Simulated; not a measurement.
**Fermi-contact shifts in NaMnPO4**

Aim: the shifts that the unpaired electrons of Mn give to the NMR lines of 31P, 23Na and 17O in NaMnPO4 at 340 K.

Main program and level: unnamed code; DFT, PBEsol+U, plane-wave PAW, default files (PAW set soft_2), collinear spin, scalar-relativistic.

## Step 1: The starting structure

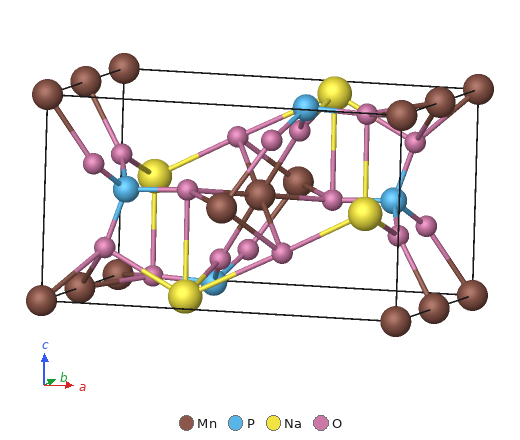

The starting structure, seen slightly off an axis (manganese brown, phosphorus blue, sodium yellow, oxygen pink). Bonds to atoms that aren't drawn are left out. Some periodic images of atoms are drawn too.

The cell is an entry of the Crystallography Open Database; it need not be the form that is stable at ambient conditions. The atoms were relaxed beforehand at this level of theory at fixed cell, with all moments parallel.

## Step 2: Saturated spin state

With all Mn moments parallel, the spin density at each nucleus is that of the fully magnetised paramagnet. A Hubbard U holds the open shell closer to the ion than the plain functional does, which changes how much spin reaches the ligands.

input.yaml reads:

```yaml
crystal:
  lattice:
    - [9.0882, 0.0, 0.0]
    - [0.0, 6.9041, 0.0]
    - [0.0, 0.0, 5.1134]
  atoms:
    - { symbol: Mn, position: [0.5, 0.5, 0.5], spin: 5.0 }
    - { symbol: Mn, position: [0.0, 0.5, 0.0], spin: 5.0 }
    - { symbol: Mn, position: [0.5, 0.0, 0.5], spin: 5.0 }
    - { symbol: Mn, position: [0.0, 0.0, 0.0], spin: 5.0 }
    - { symbol: P, position: [0.6761151293, 0.25, 0.973309603] }
    - { symbol: P, position: [0.8238848707, 0.75, 0.473309603] }
    - { symbol: P, position: [0.3238848707, 0.75, 0.026690397] }
    - { symbol: P, position: [0.1761151293, 0.25, 0.526690397] }
    - { symbol: Na, position: [0.6488351735, 0.75, 0.9756747277] }
    - { symbol: Na, position: [0.8511648265, 0.25, 0.4756747277] }
    - { symbol: Na, position: [0.3511648265, 0.25, 0.0243252723] }
    - { symbol: Na, position: [0.1488351735, 0.75, 0.5243252723] }
    - { symbol: O, position: [0.62049503, 0.25, 0.2616288903] }
    - { symbol: O, position: [0.87950497, 0.75, 0.7616288903] }
    - { symbol: O, position: [0.37950497, 0.75, 0.7383711097] }
    - { symbol: O, position: [0.12049503, 0.25, 0.2383711097] }
    - { symbol: O, position: [0.8487268045, 0.25, 0.959050383] }
    - { symbol: O, position: [0.6512731955, 0.75, 0.459050383] }
    - { symbol: O, position: [0.1512731955, 0.75, 0.040949617] }
    - { symbol: O, position: [0.3487268045, 0.25, 0.540949617] }
    - { symbol: O, position: [0.3789381771, 0.9327453658, 0.1680914105] }
    - { symbol: O, position: [0.1210618229, 0.0672546342, 0.6680914105] }
    - { symbol: O, position: [0.6210618229, 0.4327453658, 0.8319085895] }
    - { symbol: O, position: [0.8789381771, 0.5672546342, 0.3319085895] }
    - { symbol: O, position: [0.6210618229, 0.0672546342, 0.8319085895] }
    - { symbol: O, position: [0.8789381771, 0.9327453658, 0.3319085895] }
    - { symbol: O, position: [0.3789381771, 0.5672546342, 0.1680914105] }
    - { symbol: O, position: [0.1210618229, 0.4327453658, 0.6680914105] }
magnetization:
  spin_polarized: true
kpoints:
  mp_grid: { grid: [3, 4, 5] }
scf:
  lower_state_search: "off"
  occupations: { method: fermi_dirac, width: 0.02 }
hamiltonian:
  xc: pbesol
  hubbard: [{ species: Mn, l: d, u_eff: 3.9 }]
output:
  efg:
    contact_densities: true
    quadrupole_moments_barn: { Mn: 0.33, Na: 0.104, O: -0.02558 }
  forces: false
  write_density: true
  write_potential: true
  elf: true
  volumetric_format: npy
```

The run is started by

```console
> dft run input.yaml --threads 4 --pin off --max-ram 16384MiB --backend cpu --events-out ev --progress --plain --runs-dir out
```

Numbers of over 12 decimals in the logs are rounded to 6 here.

Output:

```text
[a pick of lines, long numbers rounded; other set-up, energy and force rows are left out]
Functional definition: PBEsol
Crystal: 28 atoms, lattice volume = 320.845 Å³
Basis set: ecut = 420 eV, 6285 PW (Γ)
Symmetry: 8 space group operations
Magnetic group: BNS 62.441 (UNI 539), of the structure as read, at distance tolerance 6.8e-5 Å
k-points: 18 of 60
Functional: x = pbesol(κ = 0.804, μ = 0.123457), c = pbesol(β = 0.046)
SCF iter   1: F=—  HF=-33348.208523 eV  |F-HF|=—  |Δ(HF+E_count)|=         —  Δρ=8.72e-2 (↑7.97e-2 ↓8.72e-2)  dr2=9.36e1  dr2_m=8.74e-1  M=19.999 μB ∫|m|=19.999 μB  β_m=0.30  ethr=3.10e-3  ⟨swp⟩=6.2  Hψ=21347  notcnv=0  defer=223
preconditioner: auto → Resta (q_TF=auto, 2.546 Å⁻¹)  ε∞=3.7  [insulator: Δε(μ)=0.229 eV  Ē_g=16.668 eV  σ=0.020 eV  W_gap=0.99  n_scr=78 (ndim 8)  ℏωp=27.2 eV  f_vac=0.000  D(μ)=0.05/eV (n_scr^D=0)  ε∞_Penn≈3.7]
SCF iter   2: F=—  HF=-33330.751729 eV  |F-HF|=—  |Δ(HF+E_count)|=    1.75e1  Δρ=3.44e-2 (↑3.44e-2 ↓2.84e-2)  dr2=1.34e1  dr2_m=1.58e-1  M=20.000 μB ∫|m|=20.004 μB  β_m=0.30  ethr=3.10e-3  ⟨swp⟩=3.1  Hψ=10740  notcnv=0  defer=888
SCF iter   3: F=—  HF=-33328.141822 eV  |F-HF|=—  |Δ(HF+E_count)|=    2.61e0  Δρ=2.12e-2 (↑2.12e-2 ↓1.94e-2)  dr2=5.34e0  dr2_m=4.35e-2  M=20.000 μB ∫|m|=20.010 μB  β_m=0.54  ethr=3.10e-3  ⟨swp⟩=3.0  Hψ=8321  notcnv=0  defer=888
SCF iter   4: F=—  HF=-33326.688314 eV  |F-HF|=—  |Δ(HF+E_count)|=    1.45e0  Δρ=5.32e-3 (↑5.16e-3 ↓5.32e-3)  dr2=3.00e-1  dr2_m=2.31e-3  M=20.000 μB ∫|m|=20.019 μB  β_m=0.66  ethr=2.52e-3  ⟨swp⟩=3.7  Hψ=9418  notcnv=0  defer=895
SCF iter   5: F=—  HF=-33326.695356 eV  |F-HF|=—  |Δ(HF+E_count)|=   7.04e-3  Δρ=2.32e-3 (↑2.32e-3 ↓1.55e-3)  dr2=4.20e-2  dr2_m=1.59e-3  M=20.000 μB ∫|m|=20.023 μB  β_m=0.77  ethr=1.42e-4  ⟨swp⟩=3.8  Hψ=9791  notcnv=0  defer=876
SCF iter   6: F=—  HF=-33326.697594 eV  |F-HF|=—  |Δ(HF+E_count)|=   2.24e-3  Δρ=1.04e-3 (↑1.04e-3 ↓7.47e-4)  dr2=6.25e-3  dr2_m=2.55e-4  M=20.000 μB ∫|m|=20.023 μB  β_m=0.70  ethr=1.98e-5  ⟨swp⟩=3.6  Hψ=8743  notcnv=0  defer=874
SCF iter   7: F=—  HF=-33326.696906 eV  |F-HF|=—  |Δ(HF+E_count)|=   6.89e-4  Δρ=2.67e-4 (↑2.67e-4 ↓2.67e-4)  dr2=7.90e-4  dr2_m=1.89e-5  M=20.000 μB ∫|m|=20.023 μB  β_m=0.79  ethr=2.95e-6  ⟨swp⟩=2.2  Hψ=7699  notcnv=0  defer=874
SCF iter   8: F=—  HF=-33326.697258 eV  |F-HF|=—  |Δ(HF+E_count)|=   3.52e-4  Δρ=1.41e-4 (↑1.41e-4 ↓1.23e-4)  dr2=1.82e-4  dr2_m=1.65e-6  M=20.000 μB ∫|m|=20.023 μB  β_m=0.80  ethr=3.73e-7  ⟨swp⟩=2.0  Hψ=6866  notcnv=0  defer=874
SCF iter   9: F=—  HF=-33326.697271 eV  |F-HF|=—  |Δ(HF+E_count)|=   1.25e-5  Δρ=4.26e-5 (↑3.51e-5 ↓4.26e-5)  dr2=1.59e-5  dr2_m=3.19e-7  M=20.000 μB ∫|m|=20.023 μB  β_m=0.78  ethr=8.59e-8  ⟨swp⟩=2.1  Hψ=7548  notcnv=0  defer=874
SCF iter  10: F=—  HF=-33326.697700 eV  |F-HF|=—  |Δ(HF+E_count)|=   4.30e-4  Δρ=2.64e-5 (↑2.64e-5 ↓1.47e-5)  dr2=2.95e-6  dr2_m=3.38e-7  M=20.000 μB ∫|m|=20.023 μB  β_m=0.75  ethr=7.52e-9  ⟨swp⟩=2.1  Hψ=7656  notcnv=0  defer=874
SCF iter  11: F=—  HF=-33326.697700 eV  |F-HF|=—  |Δ(HF+E_count)|=   1.09e-7  Δρ=5.27e-6 (↑5.27e-6 ↓3.83e-6)  dr2=2.25e-7  dr2_m=7.41e-9  M=20.000 μB ∫|m|=20.023 μB  β_m=0.83  ethr=1.39e-9  ⟨swp⟩=2.4  Hψ=7323  notcnv=0  defer=874
SCF iter  12: F=-33326.697700 eV  HF=-33326.697700 eV  |F-HF|=6.02e-9  |Δ(HF+E_count)|=   1.49e-7  Δρ=2.15e-6 (↑2.15e-6 ↓1.69e-6)  dr2=4.01e-8  dr2_m=1.10e-9  M=20.000 μB ∫|m|=20.023 μB  ethr=4.72e-11  ⟨swp⟩=13.7  Hψ=25461  notcnv=0
SCF 1 converged in 12 iterations: F = -33326.697700 eV  dr2 = 4.01e-8
SCF converged after 12 iterations
Magnetization: 20.0000 μB (116.0000 up, 96.0000 down)
Absolute magnetization: 20.0239 μB (∫|ρ↑−ρ↓|, with the PAW one-centre terms)
Per-site moments (μB) at R_I (Å): [(4.151603, 0.856029), (4.151603, 0.856029), (4.151603, 0.856029), (4.151603, 0.856029), (0.00819185, 0.634364), (0.00819185, 0.634364), (0.00819185, 0.634364), (0.00819185, 0.634364), (2.8337482937417795e-5, 0.958723), (2.8337482937510915e-5, 0.958723), (2.8337482937540835e-5, 0.958723), (2.833748293744472e-5, 0.958723), (0.028395, 0.642899), (0.028395, 0.642899), (0.028395, 0.64289 [...]
Free energy (F): -33326.697700 eV
Fermi energy:    8.598873 eV
--- PAW observables at the nuclei: V_zz in 10²¹ V/m², potentials from the cell's mean, atoms counted from 1 ---
  atom   1  Mn V_zz =    -5.944041   η = 0.9548   by run symmetry: allowed   C_q = -47.4297 MHz
            electrostatic potential = -3026.780600 V   contact ρ = 87572.728289 e/Å³   contact ρ_s (e/Å³): all electrons -4.161782, valence +5.826789
  atom   2  Mn V_zz =    -5.944041   η = 0.9548   by run symmetry: allowed   C_q = -47.4297 MHz
            electrostatic potential = -3026.780600 V   contact ρ = 87572.728289 e/Å³   contact ρ_s (e/Å³): all electrons -4.161782, valence +5.826789
  atom   3  Mn V_zz =    -5.944041   η = 0.9548   by run symmetry: allowed   C_q = -47.4297 MHz
            electrostatic potential = -3026.780600 V   contact ρ = 87572.728289 e/Å³   contact ρ_s (e/Å³): all electrons -4.161782, valence +5.826789
  atom   4  Mn V_zz =    -5.944041   η = 0.9548   by run symmetry: allowed   C_q = -47.4297 MHz
            electrostatic potential = -3026.780600 V   contact ρ = 87572.728289 e/Å³   contact ρ_s (e/Å³): all electrons -4.161782, valence +5.826789
[...]
electrostatic potential = -979.834818 V   contact ρ = 5875.996204 e/Å³   contact ρ_s (e/Å³): all electrons -0.007752, valence -0.007331
  atom  11  Na V_zz =    -0.974248   η = 0.9041   by run symmetry: allowed   C_q = -2.4499 MHz
            electrostatic potential = -979.834818 V   contact ρ = 5875.996204 e/Å³   contact ρ_s (e/Å³): all electrons -0.007752, valence -0.007331
  atom  12  Na V_zz =    -0.974248   η = 0.9041   by run symmetry: allowed   C_q = -2.4499 MHz
            electrostatic potential = -979.834818 V   contact ρ = 5875.996204 e/Å³   contact ρ_s (e/Å³): all electrons -0.007752, valence -0.007331
  atom  13  O  V_zz =    +8.804206   η = 0.1858   by run symmetry: allowed   C_q = -5.4456 MHz
            electrostatic potential = -621.467005 V   contact ρ = 2142.842017 e/Å³   contact ρ_s (e/Å³): all electrons +0.719659, valence +0.756150
  atom  14  O  V_zz =    +8.804206   η = 0.1858   by run symmetry: allowed   C_q = -5.4456 MHz
            electrostatic potential = -621.467005 V   contact ρ = 2142.842017 e/Å³   contact ρ_s (e/Å³): all electrons +0.719659, valence +0.756150
  atom  15  O  V_zz =    +8.804206   η = 0.1858   by run symmetry: allowed   C_q = -5.4456 MHz
            electrostatic potential = -621.467005 V   contact ρ = 2142.842017 e/Å³   contact ρ_s (e/Å³): all electrons +0.719659, valence +0.756150
  atom  16  O  V_zz =    +8.804206   η = 0.1858   by run symmetry: allowed   C_q = -5.4456 MHz
            electrostatic potential = -621.467005 V   contact ρ = 2142.842017 e/Å³   contact ρ_s (e/Å³): all electrons +0.719659, valence +0.756150
  atom  17  O  V_zz =    +8.749154   η = 0.2795   by run symmetry: allowed   C_q = -5.4115 MHz
            electrostatic potential = -621.266578 V   contact ρ = 2142.433997 e/Å³   contact ρ_s (e/Å³): all electrons +0.815230, valence +0.858450
  atom  18  O  V_zz =    +8.749154   η = 0.2795   by run symmetry: allowed   C_q = -5.4115 MHz
            electrostatic potential = -621.266578 V   contact ρ = 2142.433997 e/Å³   contact ρ_s (e/Å³): all electrons +0.815230, valence +0.858450
  atom  19  O  V_zz =    +8.749154   η = 0.2795   by run symmetry: allowed   C_q = -5.4115 MHz
            electrostatic potential = -621.266578 V   contact ρ = 2142.433997 e/Å³   contact ρ_s (e/Å³): all electrons +0.815230, valence +0.858450
  atom  20  O  V_zz =    +8.749154   η = 0.2795   by run symmetry: allowed   C_q = -5.4115 MHz
            electrostatic potential = -621.266578 V   contact ρ = 2142.433997 e/Å³   contact ρ_s (e/Å³): all electrons +0.815230, valence +0.858450
  atom  21  O  V_zz =    +8.780606   η = 0.2082   by run symmetry: allowed   C_q = -5.4310 MHz
            electrostatic potential = -621.684121 V   contact ρ = 2142.336832 e/Å³   contact ρ_s (e/Å³): all electrons +0.379049, valence +0.405976
  atom  22  O  V_zz =    +8.780606   η = 0.2082   by run symmetry: allowed   C_q = -5.4310 MHz
            electrostatic potential = -621.684121 V   contact ρ = 2142.336832 e/Å³   contact ρ_s (e/Å³): all electrons +0.379049, valence +0.405976
  atom  23  O  V_zz =    +8.780606   η = 0.2082   by run symmetry: allowed   C_q = -5.4310 MHz
            electrostatic potential = -621.684121 V   contact ρ = 2142.336832 e/Å³   contact ρ_s (e/Å³): all electrons +0.379049, valence +0.405976
  atom  24  O  V_zz =    +8.780606   η = 0.2082   by run symmetry: allowed   C_q = -5.4310 MHz
            electrostatic potential = -621.684121 V   contact ρ = 2142.336832 e/Å³   contact ρ_s (e/Å³): all electrons +0.379049, valence +0.405976
  atom  25  O  V_zz =    +8.780606   η = 0.2082   by run symmetry: allowed   C_q = -5.4310 MHz
            electrostatic potential = -621.684121 V   contact ρ = 2142.336832 e/Å³   contact ρ_s (e/Å³): all electrons +0.379049, valence +0.405976
  atom  26  O  V_zz =    +8.780606   η = 0.2082   by run symmetry: allowed   C_q = -5.4310 MHz
            electrostatic potential = -621.684121 V   contact ρ = 2142.336832 e/Å³   contact ρ_s (e/Å³): all electrons +0.379049, valence +0.405976
  atom  27  O  V_zz =    +8.780606   η = 0.2082   by run symmetry: allowed   C_q = -5.4310 MHz
            electrostatic potential = -621.684121 V   contact ρ = 2142.336832 e/Å³   contact ρ_s (e/Å³): all electrons +0.379049, valence +0.405976
  atom  28  O  V_zz =    +8.780606   η = 0.2082   by run symmetry: allowed   C_q = -5.4310 MHz
            electrostatic potential = -621.684121 V   contact ρ = 2142.336832 e/Å³   contact ρ_s (e/Å³): all electrons +0.379049, valence +0.405976
--- Band table (eV; the first three rows and the last of 36) ---
  k-point 0 ↑: bands = ["-73.2193", "-73.2193", "-73.2188", "-73.2188", "-42.8049", "-42.8046", "-42.8045", "-42.8044", "-42.1683", "-42.1683", "-42.1659", "-42.1659", "-42.1060", "-42.1060", "-42.0965", "-42.0965", "-42.0362", "-42.0362", "-42.0353", "-42.0353", "-15.0042", "-14.9882", "-14.9462", "-14.9421", "-14.9294", "-14.9287", "-14.9264", "-14.9263", "-14.9069", "-14.8952", "-14.8913", "-14.8821", "-14.3388",  [...]
  k-point 1 ↑: bands = ["-73.2193", "-73.2193", "-73.2188", "-73.2188", "-42.8048", "-42.8046", "-42.8046", "-42.8045", "-42.1683", "-42.1683", "-42.1659", "-42.1659", "-42.1060", "-42.1060", "-42.0965", "-42.0965", "-42.0362", "-42.0362", "-42.0353", "-42.0353", "-15.0040", "-14.9915", "-14.9594", "-14.9577", "-14.9476", "-14.9462", "-14.9297", "-14.9295", "-14.9052", "-14.8958", "-14.8906", "-14.8831", "-14.2690",  [...]
  k-point 2 ↑: bands = ["-73.2193", "-73.2193", "-73.2188", "-73.2188", "-42.8048", "-42.8048", "-42.8046", "-42.8045", "-42.1683", "-42.1683", "-42.1659", "-42.1659", "-42.1060", "-42.1060", "-42.0965", "-42.0965", "-42.0362", "-42.0362", "-42.0353", "-42.0353", "-15.0094", "-15.0016", "-14.9974", "-14.9879", "-14.9575", "-14.9550", "-14.9328", "-14.9325", "-14.9014", "-14.8978", "-14.8886", "-14.8858", "-14.1340",  [...]
  k-point 17 ↓: bands = ["-68.1969", "-68.1969", "-68.1969", "-68.1969", "-42.8043", "-42.8043", "-42.8043", "-42.8043", "-37.2441", "-37.2441", "-37.2441", "-37.2441", "-37.1599", "-37.1599", "-37.1599", "-37.1599", "-37.0944", "-37.0944", "-37.0943", "-37.0943", "-15.0093", "-15.0093", "-15.0037", "-15.0037", "-14.9480", "-14.9480", "-14.9372", "-14.9372", "-14.8990", "-14.8990", "-14.8966", "-14.8966", "-13.9694", [...]
Occupation matrices written to <dir>
```

Elapsed: 55 s, on 4 threads of Arm Neoverse V2, shared host; peak memory 2.2 GiB.

The cell holds 20.00 μB on 4 Mn, so S = 2.50. The contact field is B = (2μ₀/3) μB ρ_s, 7.769 T for 1 e/Å³, and A_iso = γB/(2πS) sums over all ions. The valence part leaves out the polarisation of the shells that the files keep in the core (H has none; for Li and Na most or all inner electrons count as valence):

```tsv
site	atom	atoms in cell	links to Mn	field (T)	valence part (T)	A_iso (MHz)
P	5	4	6 Mn through links of 128° (4) and 138° (2)	4.00	3.92	27.6
Na	9	4	6 Mn through links of 79 to 86° (6) and 95 to 100° (6)	-0.0602	-0.0570	-0.271
O(1)	13	4	bonded to 2 Mn at 2.38 Å	5.59	5.87	-12.9
O(2)	17	4	bonded to 2 Mn at 2.22 Å	6.33	6.67	-14.6
O(3)	21	8	bonded to 1 Mn at 2.08 Å	2.94	3.15	-6.80
```

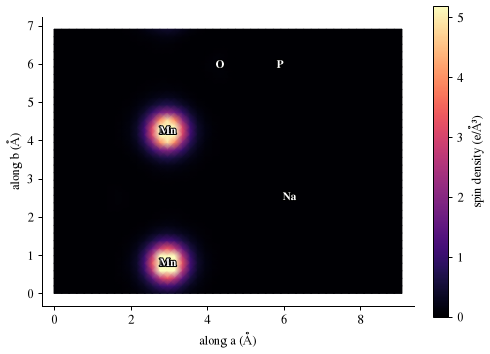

Spin density in the ab plane at fractional z = 0.024, with atoms of Mn and P and Na and O within 0.2 Å of it. The map starts off the cell's origin, so that atoms lie inside it.

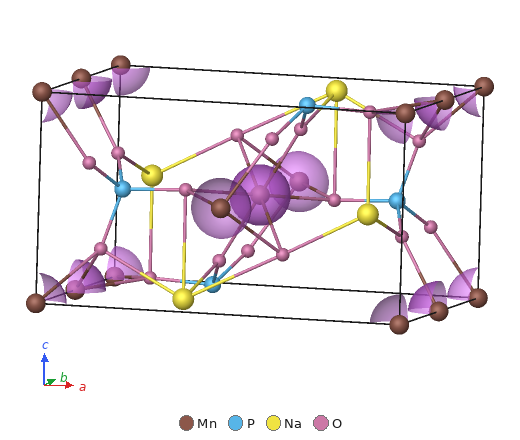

Surface of spin density = 0.61 e/Å³, which holds about 70 % of the integral of its size. Bonds to atoms that aren't drawn are left out.

(Part 1 of 2 ends here.)

[Logs are printed without paths, hosts, clocks, repeated set-up lines and the standing remarks that a program may print on its own settings, such as how far it seeks lower states.]

[Hosts, paths, dates, database ids (printed as entryN), source tags and the programs' standing remarks are cut or masked in the printed files.]
